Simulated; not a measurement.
**Run report: C, single-point calculation**

- system: C (4 atoms in the cell)
- method: DFT PBE+D3(BJ), scalar-relativistic, plane waves, PAW, PAW set soft_1, no spin polarisation

The structure derives from an entry of the Crystallography Open Database. Figures and captions count atoms from 1; the log counts them from 0 in places.

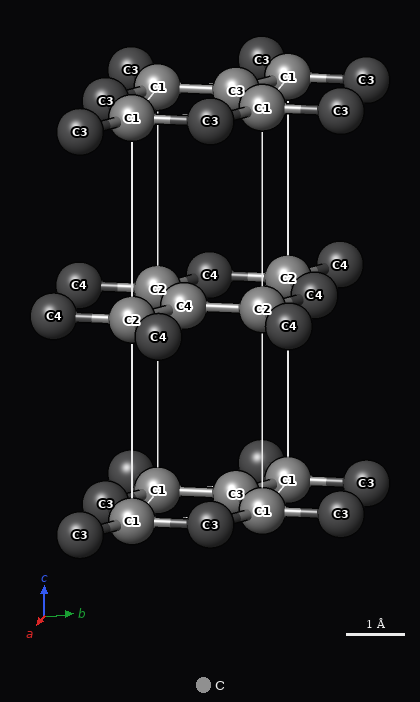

Fig. 1: The structure as given in the input (ball-and-stick view of the cell of the calculation, seen slightly off an axis; neighbours outside the cell are drawn fainter; atoms are numbered from 1 in the order of the input). An atom can appear more than once, as a periodic image. Near neighbours in the periodic cell (some may lie outside the picture): C has 3 C at 1.38 Å.

## Input file
```yaml
crystal:
  lattice:
    - [2.391299352, 0.0, 0.0]
    - [-1.195649676, 2.0709259869, 0.0]
    - [0.0, 0.0, 7.1626589492]
  atoms:
    - { symbol: C, position: [0.0, 0.0, 0.0025] }
    - { symbol: C, position: [0.0, 0.0, 0.5025] }
    - { symbol: C, position: [0.3333333333, 0.6666666667, 0.0025] }
    - { symbol: C, position: [0.6666666667, 0.3333333333, 0.5025] }
basis:
  ecutwfc: 520.0
kpoints:
  mp_grid: { grid: [21, 21, 8] }
hamiltonian:
  xc: pbe
  pseudopotentials: { kind: paw, paw: { folder: soft_1 } }
  dispersion: d3bj
scf:
  occupations: { method: gaussian, width: 0.15 }
output:
  forces: true
  stress: true
  eigenvalues: true
  write_density: true
  write_potential: true
  elf: true
  volumetric_format: npy
```

Command:
```bash
dft run input.yaml --threads 2 --pin off --max-ram 4096MiB --backend cpu --events-out ev --progress --plain --runs-dir out
```

## Log
```
Engine: dft, aarch64-unknown-linux-gnu
Pseudopotentials: kind: paw
Pseudopotential: C, paw, valence charge 4, recommended cutoff 420 eV (normal), [file]
Functional definition: PBE
  parameter kappa = 0.804
  parameter beta = 0.06672455060314922
  exchange = pbe_x(kappa = kappa, mu = beta*pi^2/3)
  correlation = pbe_c(beta = beta)
Crystal: 4 atoms, lattice volume = 35.471 Å³
Basis set: ecut = 520 eV, 957 PW (Γ), exchange–correlation on 36×36×108 points (8 copies of the dense FFT grid, shifted against one another)
Bands: 12, of which v1, the nominal top of the filled ones, is band 8 counted from 1 (7 counted from 0)
Symmetry: 24 space group operations
Space group: P63/mmc (ITA 194), of the structure as read, at distance tolerance 3.3e-5 Å
k-points: 240 of 3528
Non-local potential: C, projectors of the file, l = 0: 2, l = 1: 2, l = 2: 1
PAW form: soft (Blöchl's): semilocal exchange-correlation on the pseudo side does not see the compensation charge
PAW one-centre angular grid: C, 110 points (default); XC on 64 Gauss nodes
Initial density: superposition of atomic densities (chi_scale 0.1, normalization cell)
Initial wavefunctions: pseudopotential atomic-orbital guess
Functional: x = pbe(κ = 0.804, μ = 0.2195149727645171), c = pbe(β = 0.06672455060314922)
SCF iter   1: F=—  HF=-1006.936806 eV  |F-HF|=—  |Δ(HF+E_count)|=         —  Δρ=1.44e-1  dr2=6.56e0  ethr=3.10e-3  ⟨swp⟩=5.3  Hψ=16376  notcnv=0
preconditioner: auto → none  [metal: Δε(μ)=0.002 eV  Ē_g=17.313 eV  σ=0.150 eV  W_gap=0.01  n_scr=4 (ndim 8)  ℏωp=24.9 eV  f_vac=0.000  D(μ)=0.09/eV (n_scr^D=0)  sad-step TF]
SCF iter   2: F=—  HF=-1005.299981 eV  |F-HF|=—  |Δ(HF+E_count)|=    1.64e0  Δρ=8.44e-2  dr2=2.79e0  ethr=3.10e-3  ⟨swp⟩=2.6  Hψ=7460  notcnv=0
SCF iter   3: F=—  HF=-1004.040043 eV  |F-HF|=—  |Δ(HF+E_count)|=    1.26e0  Δρ=9.09e-3  dr2=1.44e-2  ethr=3.10e-3  ⟨swp⟩=3.7  Hψ=9087  notcnv=0
SCF iter   4: F=—  HF=-1004.051833 eV  |F-HF|=—  |Δ(HF+E_count)|=   1.18e-2  Δρ=1.04e-3  dr2=2.78e-4  ethr=8.98e-5  ⟨swp⟩=2.1  Hψ=6154  notcnv=0
SCF iter   5: F=—  HF=-1004.052176 eV  |F-HF|=—  |Δ(HF+E_count)|=   3.43e-4  Δρ=1.72e-4  dr2=8.02e-6  ethr=1.74e-6  ⟨swp⟩=2.2  Hψ=4593  notcnv=0
SCF iter   6: F=—  HF=-1004.052203 eV  |F-HF|=—  |Δ(HF+E_count)|=   2.75e-5  Δρ=3.08e-5  dr2=1.71e-7  ethr=5.01e-8  ⟨swp⟩=2.2  Hψ=4558  notcnv=0
SCF iter   7: F=-1004.052203 eV  HF=-1004.052203 eV  |F-HF|=2.65e-9  |Δ(HF+E_count)|=   1.26e-7  Δρ=6.95e-6  dr2=1.07e-8  ethr=6.25e-10  ⟨swp⟩=11.5  Hψ=25227  notcnv=0
SCF 1 converged in 7 iterations: F = -1004.052203 eV  dr2 = 1.07e-8
  greatest PAW one-centre occupation: 0.693 electrons in one spin orbital (limit 2), on the C atom at site 1 (counted from 0), in its partial waves of l = 0
```

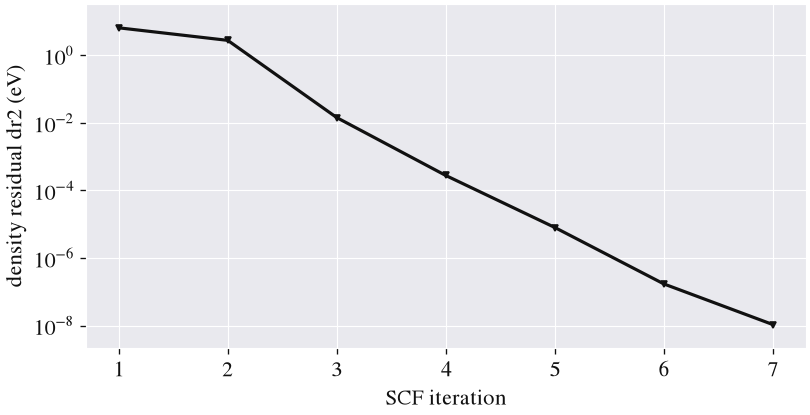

Fig. 2: Convergence of the self-consistent field: density residual dr2 against the SCF iteration. The residual falls at every step.

```
SCF converged after 7 iterations
Free energy (F): -1004.052203 eV
Harris-Foulkes:  -1004.052203 eV  (|F-HF|=2.65e-9)
Internal energy: -1004.051279 eV  (E = F + TS)
E sigma→0 (E₀):  -1004.051741 eV
Entropy (-TS):   -0.000924 eV (-0.231 meV/atom)
Fermi energy:    6.978154 eV
--- Per-component energies (eV) ---
  E_band       = -40.154054
  E_kinetic    = 365.007454
  E_local      = -688.715709  (includes V_loc(G=0)·N_el)
  E_nonlocal   = 95.956515
  E_hartree    = 227.611198
  E_xc         = -190.588350
  E_vxc        = -234.874619  (∫ρ·V_xc dr)
  E_paw        = -401.588474  (= ΣΔE_a)
  E_vpaw       = -32.752348  (= ΣTr[D̂ρ^β])
  E_aug_tail   = 0.000001  (compensation charges beyond the density's cutoff)
  E_ewald      = -411.167048
  E_disp       = -0.566865  (pairwise vdW)
  E_smearing   = -0.000924  (= −TS)
  E_closure    = -0.000000  (closes the sum)
  Σ components = -1004.052203   (vs F -1004.052203, Δ=0.00e0)
--- Forces (eV/Å), atoms counted from 1 ---
  atom   1  C     -0.00000000     0.00000000     0.00000000
  atom   2  C     -0.00000000    -0.00000000     0.00000000
  atom   3  C     -0.00000000    -0.00000000     0.00000000
  atom   4  C     -0.00000000     0.00000000     0.00000000
  max |Σ_I F_I| component: 4.44e-16 eV/Å
--- Stress (GPa, compression-positive) ---
       43.092240      -0.000000       0.000000
       -0.000000      43.092240       0.000000
        0.000000       0.000000      -1.488514
  P = ⅓ Tr σ = 28.2320 GPa (282.320 kbar)
--- Band table (eV; the first three rows and the last of 240) ---
  k-point 0: bands = ["-13.3661", "-13.1969", "-1.9069", "-0.5702", "3.9999", "3.9999", "4.0074", "4.0074", "10.4441", "15.7605", "15.9398", "15.9398"]
  k-point 1: bands = ["-13.3599", "-13.2036", "-1.8628", "-0.6302", "4.0001", "4.0001", "4.0071", "4.0071", "10.5959", "15.4133", "15.9407", "15.9407"]
  k-point 2: bands = ["-13.3422", "-13.2226", "-1.7350", "-0.7958", "4.0010", "4.0010", "4.0063", "4.0063", "11.0353", "14.5825", "15.9435", "15.9435"]
  k-point 239: bands = ["-5.8807", "-5.8807", "-5.8783", "-5.8783", "-4.2666", "-4.2666", "6.9763", "6.9763", "6.9849", "6.9849", "17.3821", "17.3821"]
```

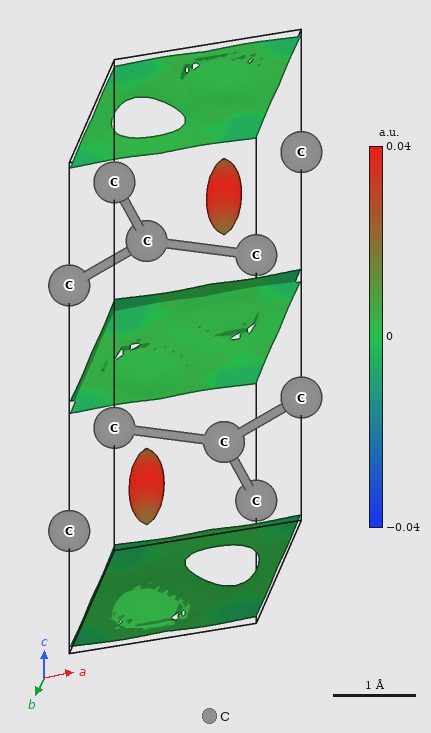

Fig. 3: Non-covalent interaction (NCI) plot: the surface where the reduced density gradient is 0.5, for densities under 0.05 a.u., coloured by sign(λ₂)ρ; seen at an oblique angle. The outline is the cell set on symmetry axes. Sheets between layers or molecules: weak, van der Waals-like contact (green) (×2) The fields are those of the smooth PAW valence density.

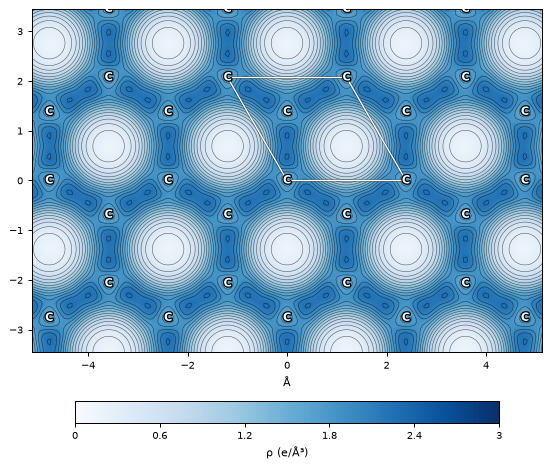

Fig. 4: Valence pseudo-density on the (001) plane of the conventional cell. The section cuts through C sites. C–C (1.38 Å): ρ at the midpoint is about 2.2 e/Å³, a local maximum along the line. Away from the nuclei the density in this plane falls to 0.18 e/Å³ at its lowest.

## Summary

```tsv
quantity	value
outcome	converged
space group (tolerance 0.01 Å)	P6₃/mmc (194)
electrons treated	16
free energy	−1004.0522 eV
Fermi energy	6.978 eV
gap on the k-point mesh	none (metallic)
pressure	28.23 GPa
largest force (length of the vector)	under 0.001 eV/Å
hardware	2 threads of Arm Neoverse V1, 24 GiB of memory available, shared host
wall time	6.2 s (CPU time 12 s)
peak memory	0.39 GiB
```
